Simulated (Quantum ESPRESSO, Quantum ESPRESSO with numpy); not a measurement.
# Carriers in PbSe (Clausthalite), part 2 of 2

Wanted: the gap, valleys, effective masses and constant-relaxation-time transport of PbSe (Clausthalite).

Quantum ESPRESSO 7.5; DFT PBE, scalar-relativistic, plane waves, PseudoDojo norm-conserving pseudopotentials, table sr-pbe-0.4.1-standard.

So far. Step 3 (Ground state): The run ends at a pressure of 2.43 GPa. Step 7 (Effective masses): The refined gap is 0.296 eV, within a few meV of the value on the ground-state mesh. Spin–orbit coupling is left out, and with these heavy atoms it can move the edges and change the masses.

## (8) Boltzmann transport at constant relaxation time

Boltzmann transport with one relaxation time: doping only moves the chemical potential, and τ drops out of the Seebeck and Hall coefficients.

This step: DFT PBE, scalar-relativistic, plane waves, PseudoDojo norm-conserving pseudopotentials, table sr-pbe-0.4.1-standard (Quantum ESPRESSO with numpy post-processing).

This step gave:

```yaml
hole_density_of_states_mass_at_300_k: 0.306 m_e, all valleys
electron_density_of_states_mass_at_300_k: 0.325 m_e, all valleys; rough where light
gap_used: 0.2959 eV
```

Rigid bands, constant relaxation time; rows that the mesh does not resolve are left out; x, y and z agree. Transport, by row, the first 40 of 46 rows:

```
T (K)  doping (cm^-3, + holes)  mu - E_VBM (eV)  S x (uV/K)  sigma/tau x (1/(Ω m s))  kappa_e/tau x (W/(m K s))  S² sigma/tau x (W/(m K² s))  R_H, B along z (cm³/C)  Lorenz number (1e-8 V²/K²)  conductivity mass (m_e)  minority/majority carriers  mean S with tau ~ 1/DOS (uV/K)
  300                 -1.00e21           0.8461       -26.6                  9.47e19                    6.94e14                      6.71e10                -0.00379                        2.44                    0.298                    2.60e-17                            -3.8
  300                 -3.00e20           0.6191       -40.9                  3.46e19                    2.53e14                      5.80e10                 -0.0167                        2.44                    0.245                    5.60e-13                           -11.3
  300                 -1.00e20           0.4831       -61.1                  1.39e19                    9.92e13                      5.20e10                 -0.0564                        2.37                    0.202                    3.30e-10                           -19.5
  300                 -3.00e19           0.3876      -103.1                  5.03e18                    3.33e13                      5.35e10                  -0.202                        2.21                    0.168                     4.40e-8                           -51.3
  300                 -3.00e18           0.2898      -257.3                  5.83e17                    3.37e12                      3.86e10                   -2.08                        1.93                    0.145                     1.90e-5                          -197.7
  300                 -1.00e18           0.2579      -347.2                  1.97e17                    1.14e12                      2.38e10                   -6.26                        1.93                    0.143                     2.00e-4                          -286.2
  300                 -1.00e17           0.1973      -512.2                  2.07e16                    3.74e11                       5.43e9                   -57.5                        6.02                    0.139                        0.02                          -450.9
  300                  1.00e17           0.0962       510.9                  2.21e16                    3.65e11                       5.78e9                    56.8                        5.49                     0.13                        0.02                             456
  300                  1.00e18           0.0355       342.2                  2.12e17                    1.21e12                      2.48e10                    6.12                        1.91                    0.133                     2.00e-4                           284.1
  300                  3.00e18           0.0034       252.4                  6.24e17                    3.59e12                      3.98e10                    2.03                        1.91                    0.135                     1.90e-5                           194.8
  300                  3.00e19          -0.0954       100.2                  5.26e18                    3.51e13                      5.29e10                   0.198                        2.22                    0.161                     4.10e-8                            40.8
  300                  1.00e20          -0.1881        63.1                  1.39e19                    1.04e14                      5.54e10                  0.0543                        2.49                    0.202                    3.50e-10                               7
  300                  3.00e20          -0.3015        59.3                  3.32e19                    2.77e14                      1.17e11                  0.0148                        2.78                    0.255                    1.40e-12                            -6.5
  300                  1.00e21          -0.4261        60.9                  9.88e19                    6.87e14                      3.67e11                 0.00366                        2.32                    0.285                    3.50e-15                            12.5
  600                 -1.00e21           0.8357       -53.6                  9.38e19                    1.38e15                      2.70e11                -0.00373                        2.46                    0.301                     1.50e-9                            -8.8
  600                 -3.00e20           0.6052       -80.5                  3.40e19                    4.89e14                      2.20e11                 -0.0166                         2.4                    0.249                     4.20e-7                           -23.5
  600                 -1.00e20           0.4627      -119.7                  1.33e19                    1.84e14                      1.90e11                 -0.0561                        2.31                    0.212                     2.00e-5                           -50.3
  600                 -3.00e19           0.3551      -185.9                  4.54e18                    6.04e13                      1.57e11                  -0.199                        2.22                    0.186                     5.30e-4                          -111.4
  600                 -1.00e19           0.2821      -259.3                  1.62e18                    2.63e13                      1.09e11                  -0.595                        2.71                    0.175                      0.0065                          -183.6
  600                 -3.00e18           0.2171      -292.8                  5.68e17                    2.66e13                      4.87e10                   -1.53                         7.8                        -                       0.071                          -223.1
  600                 -1.00e18            0.176      -179.5                  3.34e17                    3.83e13                      1.08e10                   -1.46                        19.1                        -                        0.34                          -135.9
  600                 -1.00e17           0.1504       -12.9                  2.93e17                    4.28e13                     48600000                   -0.13                        24.3                        -                        0.89                            -5.7
  600                  1.00e17           0.1444        30.9                  2.94e17                    4.28e13                       2.81e8                   0.266                        24.3                        -                        0.89                              28
  600                  1.00e18           0.1187       194.5                  3.38e17                    3.83e13                      1.28e10                    1.54                        18.8                        -                        0.34                           151.1
  600                  3.00e18           0.0777       301.8                  5.80e17                    2.74e13                      5.28e10                    1.53                        7.87                        -                       0.071                           223.3
  600                  1.00e19           0.0131       266.9                  1.65e18                    3.04e13                      1.18e11                   0.586                        3.06                    0.172                      0.0066                             176
  600                  3.00e19          -0.0584       197.3                  4.56e18                    7.34e13                      1.78e11                   0.195                        2.68                    0.185                     5.50e-4                           100.6
  600                  1.00e20          -0.1579       143.2                  1.30e19                    2.28e14                      2.66e11                  0.0535                        2.92                    0.217                     2.40e-5                            35.1
  600                  3.00e20          -0.2702       125.1                  3.26e19                    5.74e14                      5.11e11                  0.0148                        2.93                    0.259                     9.20e-7                             2.6
  600                  1.00e21          -0.4079        99.7                  9.43e19                    1.28e15                      9.37e11                 0.00346                        2.27                    0.299                     1.90e-8                               9
  900                 -1.00e21            0.818       -81.1                  9.23e19                    2.06e15                      6.08e11                 -0.0036                        2.48                    0.305                     1.00e-6                           -15.4
  900                 -3.00e20           0.5816      -118.9                  3.30e19                    7.15e14                      4.66e11                 -0.0162                        2.41                    0.256                     7.30e-5                             -41
  900                 -1.00e20           0.4285      -170.6                  1.25e19                    2.77e14                      3.65e11                 -0.0545                        2.45                    0.225                      0.0016                           -83.9
  900                 -3.00e19           0.3045      -229.5                  4.29e18                    1.53e14                      2.26e11                  -0.175                        3.96                    0.202                       0.025                          -143.5
  900                 -1.00e19           0.2226      -198.7                  2.01e18                    1.99e14                      7.94e10                  -0.293                          11                        -                        0.18                          -141.2
  900                 -3.00e18           0.1763       -77.6                  1.53e18                    2.47e14                       9.20e9                  -0.178                        17.9                        -                        0.57                           -71.9
  900                 -1.00e18           0.1613       -20.8                  1.47e18                    2.55e14                       6.35e8                 -0.0891                        19.2                        -                        0.83                           -37.4
  900                 -1.00e17           0.1545         6.5                  1.46e18                    2.57e14                     62200000                 -0.0442                        19.5                        -                        0.98                           -20.7
  900                  1.00e17            0.153        12.6                  1.46e18                    2.57e14                       2.34e8                  -0.034                        19.5                        -                        0.98                           -16.9
  900                  1.00e18           0.1462        40.1                  1.47e18                    2.57e14                       2.36e9                  0.0117                        19.5                        -                        0.83                             0.1
```

Mean of the diagonal. Seebeck coefficient against p-type doping:

```
p-type doping (cm^-3)  300 K (μV/K)  600 K (μV/K)  900 K (μV/K)
               1.0e17           511          30.9          12.6
               1.0e18           342           194          40.1
               3.0e18           252           302          98.2
               1.0e19             -           267           228
               3.0e19           100           197           271
               1.0e20          63.1           143           223
               3.0e20          59.3           125           181
               1.0e21          60.9          99.7           135
```

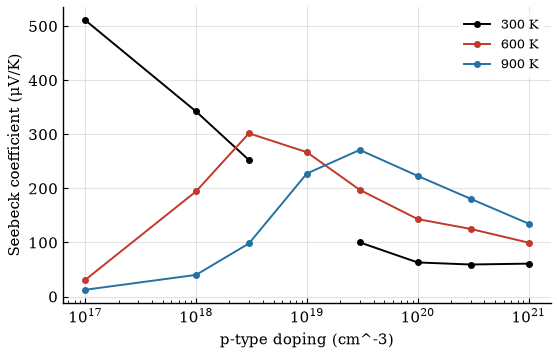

Seebeck coefficient, plotted against p-type doping.

The density of states has structure finer than the step of the table below, so its rows give means over 0.25 eV, whole bins alone (the curve runs from -1.5 to 1.78 eV). Peaks (eV: height): -0.820: 3.64.

Density of states against energy, zero at the valence-band maximum; means over each step:

```
energy (eV)  density of states (states/eV/cell)
      -1.25                               0.960
      -1.00                                1.43
      -0.75                                1.73
      -0.50                               0.682
      -0.25                               0.110
       0.00                             0.00933
       0.25                             0.00460
       0.50                              0.0646
       0.75                               0.188
       1.00                               0.408
       1.25                               0.771
       1.50                                1.03
```

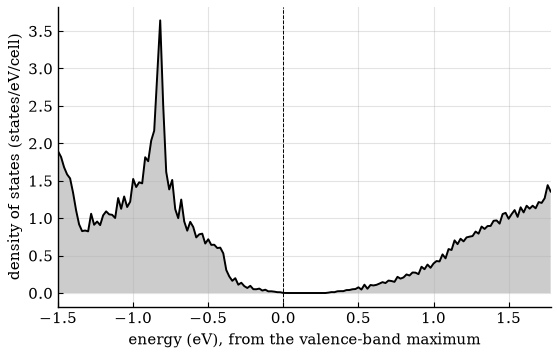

Density of states, plotted against energy.

The hot, lightly doped rows show conduction by both carriers. Its onset is set by the gap, which a semilocal level does not get right.

Settings: bands on 18×18×18 points, 1247 star functions (5 a point), sums on 108×108×108; no shift of the gap.

The thermal density-of-states mass of electrons, 0.33 mₑ, agrees with 0.30 mₑ from the curvature and the valley count.

## (9) Outcome

* gap: 0.296 eV, direct
* valence-band maximum: L
* conduction-band minimum: L
* electron masses (mₑ): 0.116, 0.122, 0.122
* electron valleys: 4
* hole masses (mₑ): 0.1, 0.1, 0.134
* hole valleys: 4

PbSe (Clausthalite) has a direct gap of 0.30 eV at this level, from L to L, with conductivity masses of 0.12 mₑ (from the curvature) for electrons and 0.11 mₑ for holes. The conduction valley is nearly isotropic. It turns non-parabolic quickly (1.3 per eV), so the mass rises with filling. At 1e20 cm⁻³ and 300 K the power factor over τ is about equal for electrons and holes. At low doping and high temperature, carriers excited across this gap cut the Seebeck coefficient and raise the Lorenz number. Semilocal functionals usually give gaps that are too small, and light masses that are too light along with them. Spin–orbit coupling is left out, which can shift and split bands of the heavier elements.

Computed beside measured:

| quantity | measured | PBE PseudoDojo norm-conserving, Quantum ESPRESSO |
| --- | --- | --- |
| band gap (least gap) (eV) | 0.24 | 0.30 (+0.06 eV) |

Measured values from pmc:9296461 (2022).

**Verdict.** The band gap is off by +0.06 eV. An optical gap can lie under the band gap by the exciton's binding. Spin-orbit coupling, left out here, can change the gap with such heavy elements. Zero-point and thermal motion shift the measured gap.

Wall times in the study that this comes from, which may hold more runs than are used here (Quantum ESPRESSO's pw.x, PBE, PbSe, 2 atoms, cutoff 86 Ry), all on 4 MPI ranks of AMD EPYC 7R43 (Zen 3), shared host:

| run | k-mesh | dense mesh | runs | wall time |
| --- | --- | --- | --- | --- |
| SCF | 6×6×6 | – | 1 | 7.9 s |
| SCF | 10×10×10 | – | 1 | 26 s |
| states at fixed density | 18×18×18 | 18×18×18 | 1 | 48 s |
| bands at fixed density | – | – | 3 | 5.9 to 38 s each |

Each time is that of one step. Some steps read the files of earlier runs, which need not all be listed here.

[Launcher and loader lines and one remark on files are left out of these logs.]

[Logs are printed without paths, hosts, clocks, repeated set-up lines and the standing remarks that a program may print on its own settings, such as how far it seeks lower states.]

[Hosts, paths, dates, database ids (printed as entryN), source tags and the programs' standing remarks are cut or masked in the printed files.]
